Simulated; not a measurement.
# HBrCl (doublet): one geometry, many settings at distance Br1–H2 along a hydrogen transfer = 1.421 Å

What do other methods and options give for HBrCl (doublet) at this geometry, and how long do they take?

Program: an electronic-structure code, Gaussian basis. Level of theory: the settings change from run to run. These are calculated values, not measurements.

11 further runs of the same task are left out: 1 for a mislabelled method, 10 that didn't finish.

**1. What is computed**

The geometry derives from fragments relaxed apart (PBE0/def2-TZVP) and kept rigid, so it is no stationary point. A hydrogen atom is moved between rigid fragments. No spin-orbit coupling is included. The filled d shell of Br may be among the frozen orbitals whatever the setting's name suggests; the logs give the count.

3 atoms, charge 0, spin multiplicity 2.

Atoms are counted from 1 here; the program's logs count them from 0.

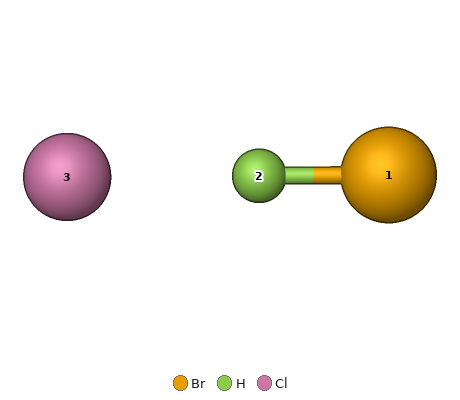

The structure; bromine amber, hydrogen green, chlorine pink; atoms are numbered from 1 in the order of the file.

As a file:

```xyz
3
charge 0, multiplicity 2
Br    0.00000    0.00000   -1.65053
H     0.00000    0.00000   -0.22993
Cl    0.00000    0.00000    1.88047
```

**2. NEVPT2(3,2)/cc-pVDZ**

The input, in.yaml:

```yaml
crystal:
  periodic: [false, false, false]
  atoms:
    - {symbol: Br, position_ang: [0.000000, 0.000000, -1.650533]}
    - {symbol: H, position_ang: [0.000000, 0.000000, -0.229933]}
    - {symbol: Cl, position_ang: [0.000000, 0.000000, 1.880467]}
basis:
  gaussian: {orbitals: cc-pVDZ}
magnetization: {spin_polarized: false, initial_magnetization: 1}
correlation: {method: sc_nevpt2, electrons: valence, active_space: {window: {electrons: 3, orbitals: 2}}}
scf: {lower_state_search: off}
```

Run with:

```console
> dft run in.yaml --threads 1 --pin off --events-out ev --progress --plain --max-ram 2393MiB
```

Standard output:

```text
Functional definition: HF
  name "HF"
  cite "Fock, Z. Phys. 61, 126 (1930) doi:10.1007/BF01340294"
  parent pbe
  exchange = exact_x
  correlation = 0
these checks for a lower state are left out or cut short: stability, starts, cluster_reference, orbital_swaps, neighbouring_geometries, increment
555 factors; integrals over basis functions are off by at most 1.3e-3 eV
mean field evaluation 1: about -82512.2867 eV, gradient 2.1e1 eV
mean field evaluation 2: about -82512.2873 eV, gradient 2.1e1 eV
mean field evaluation 4: about -82515.5021 eV, gradient 1.7e1 eV
mean field evaluation 8: about -82516.6009 eV, gradient 9.2e-2 eV
mean field -82516.60095581 eV, -3032.4291533649 hartree, gradient 1.4e-6 eV, S^2 0.750000; 0 other end points of the search recorded, 0 dependent functions left out
reference -82516.60095581 eV, -3032.4291533649 hartree; 27, 26 occupied and 23, 24 virtual orbitals, 555 factors
state -82516.60095581 eV, -3032.4291533649 hartree
state -82516.60095581 eV, -3032.4291533649 hartree; corrected -82523.57727649 eV, -3032.6855284215 hartree
WARN: 1 active orbitals are nearly empty or full. The corrections depend on them more than the energy does, and are more stable in an active space without them
Total energy: -82523.57727649 eV, -3032.6855284215 hartree
Checks for a lower state left out: stability, starts, cluster_reference, orbital_swaps, neighbouring_geometries, increment
```

It took 1.1 s on 1 thread of Intel Xeon Platinum 8488C, shared host.

From the report: 1 determinant; active occupations 2.00, 1.00. The report marks this result as in doubt.

**3. MP2 on UHF/cc-pVDZ**

The input, in.yaml:

```yaml
crystal:
  periodic: [false, false, false]
  atoms:
    - {symbol: Br, position_ang: [0.000000, 0.000000, -1.650533]}
    - {symbol: H, position_ang: [0.000000, 0.000000, -0.229933]}
    - {symbol: Cl, position_ang: [0.000000, 0.000000, 1.880467]}
basis:
  gaussian: {orbitals: cc-pVDZ}
magnetization: {spin_polarized: true, initial_magnetization: 1}
correlation: {method: mp2, electrons: valence}
accuracy: high
output: {forces: true}
```

The command is unchanged.

Standard output, cut to the lines that bear on the results:

```text
Functional definition: HF
  name "HF"
  cite "Fock, Z. Phys. 61, 126 (1930) doi:10.1007/BF01340294"
  parent pbe
[...]
926 factors; integrals over basis functions are off by at most 4.6e-9 eV
[...]
mean field -82516.71150238 eV, -3032.4332158764 hartree, gradient 1.1e-8 eV, S^2 0.756042; 11 other end points of the search recorded, 0 dependent functions left out
14 core orbitals not correlated: weight in the atoms' cores, before any rotation towards them, 1.000 or more for the frozen orbitals, at most 0.000 for the correlated occupied ones
reference -82516.71150238 eV, -3032.4332158764 hartree; 13, 12 occupied and 23, 24 virtual orbitals, 926 factors
second order -6.88794213 eV of doubles, -0.00000000 eV of singles
[...]
Total energy: -82523.59944451 eV, -3032.6863430808 hartree
Atom 0 at     0.000000     0.000000    -1.650533 Å, force    -0.000000     0.000000    -0.355939 eV/Å
Atom 1 at     0.000000     0.000000    -0.229933 Å, force    -0.000000    -0.000000    -0.279697 eV/Å
Atom 2 at     0.000000     0.000000     1.880467 Å, force     0.000000    -0.000000     0.635636 eV/Å
Dipole moment:     0.000000    -0.000000     0.404839 e Å
```

Wall time 6.5 s (1 thread of Intel Xeon Platinum 8488C, shared host).

From the report: ⟨S²⟩ of the determinant 0.756 (pure doublet: 0.75).

**4. CASCI(5,3)/STO-3G**

The input, in.yaml:

```yaml
crystal:
  periodic: [false, false, false]
  atoms:
    - {symbol: Br, position_ang: [0.000000, 0.000000, -1.650533]}
    - {symbol: H, position_ang: [0.000000, 0.000000, -0.229933]}
    - {symbol: Cl, position_ang: [0.000000, 0.000000, 1.880467]}
basis:
  gaussian: {orbitals: STO-3G}
magnetization: {spin_polarized: false, initial_magnetization: 1}
correlation: {active_space: {window: {electrons: 5, orbitals: 3}, fixed_orbitals: true}}
output: {forces: true}
```

Launched as before.

Standard output, cut to the lines that bear on the results:

```text
Functional definition: HF
  name "HF"
  cite "Fock, Z. Phys. 61, 126 (1930) doi:10.1007/BF01340294"
  parent pbe
[...]
280 factors; integrals over basis functions are off by at most 1.2e-5 eV
[...]
mean field -81627.75067140 eV, -2999.7645078975 hartree, gradient 1.5e-6 eV, S^2 0.750000; 9 other end points of the search recorded, 0 dependent functions left out
reference -81627.75067140 eV, -2999.7645078975 hartree; 27, 26 occupied and 1, 2 virtual orbitals, 280 factors
state -81627.75067140 eV, -2999.7645078975 hartree
[...]
Total energy: -81627.75067140 eV, -2999.7645078975 hartree
Atom 0 at     0.000000     0.000000    -1.650533 Å, force    -0.000000    -0.000000    -0.071548 eV/Å
Atom 1 at     0.000000     0.000000    -0.229933 Å, force     0.000000     0.000000    -0.762650 eV/Å
Atom 2 at     0.000000     0.000000     1.880467 Å, force    -0.000000     0.000000     0.834198 eV/Å
Dipole moment:    -0.000000     0.000000     0.419696 e Å
```

It took 1.3 s on 1 thread of Intel Xeon Platinum 8488C, shared host.

From the report: 2 determinants; active occupations 2.00, 2.00, 1.00. With so small a space the active step adds no correlation: the energy is the mean field's.

**5. NEVPT2(3,3)/cc-pVDZ**

The input, in.yaml:

```yaml
crystal:
  periodic: [false, false, false]
  atoms:
    - {symbol: Br, position_ang: [0.000000, 0.000000, -1.650533]}
    - {symbol: H, position_ang: [0.000000, 0.000000, -0.229933]}
    - {symbol: Cl, position_ang: [0.000000, 0.000000, 1.880467]}
basis:
  gaussian: {orbitals: cc-pVDZ}
magnetization: {spin_polarized: false, initial_magnetization: 1}
correlation: {method: sc_nevpt2, electrons: valence, active_space: {window: {electrons: 3, orbitals: 3}}}
```

Launched as before.

Standard output, cut to the lines that bear on the results:

```text
Functional definition: HF
  name "HF"
  cite "Fock, Z. Phys. 61, 126 (1930) doi:10.1007/BF01340294"
  parent pbe
[...]
555 factors; integrals over basis functions are off by at most 1.3e-3 eV
[...]
mean field -82516.60095581 eV, -3032.4291533649 hartree, gradient 1.4e-6 eV, S^2 0.750000; 11 other end points of the search recorded, 0 dependent functions left out
reference -82516.60095581 eV, -3032.4291533649 hartree; 27, 26 occupied and 23, 24 virtual orbitals, 555 factors
state -82517.04226374 eV, -3032.4453711322 hartree
state -82517.04226374 eV, -3032.4453711322 hartree; corrected -82523.62535186 eV, -3032.6872951585 hartree
state -82516.78440624 eV, -3032.4358950442 hartree
state -82516.78440624 eV, -3032.4358950442 hartree; corrected -82523.58705291 eV, -3032.6858876981 hartree
state -82517.04226374 eV, -3032.4453711322 hartree; corrected -82523.62535186 eV, -3032.6872951585 hartree
Total energy: -82523.62535186 eV, -3032.6872951585 hartree
```

Run time: 7.5 s. Hardware: 1 thread of Intel Xeon Platinum 8488C, shared host.

From the report: 5 determinants; active occupations 1.97, 1.00, 0.03.

**6. All runs side by side**

 † marks a result that the program doubts.

```csv
level,correlated,functions,energy (eV),time
"NEVPT2(3,2)/cc-pVDZ †",valence,50,-82523.5773,1.1 s
MP2 on UHF/cc-pVDZ,valence,50,-82523.5994,6.5 s
"CASCI(5,3)/STO-3G",,28,-81627.7507,1.3 s
"NEVPT2(3,3)/cc-pVDZ",valence,50,-82523.6254,7.5 s
```

**7. Summary of results**

| quantity | value |
| --- | --- |
| runs | 4 |
| quickest | NEVPT2(3,2)/cc-pVDZ †, 1.1 s |
| slowest | NEVPT2(3,3)/cc-pVDZ, 7.5 s |

Total energies in different bases, with other cores or another treatment of relativity can't be set against each other. NEVPT2(3,3)/cc-pVDZ took 7 times as long as NEVPT2(3,2)/cc-pVDZ †; the jobs differ in more than the method.
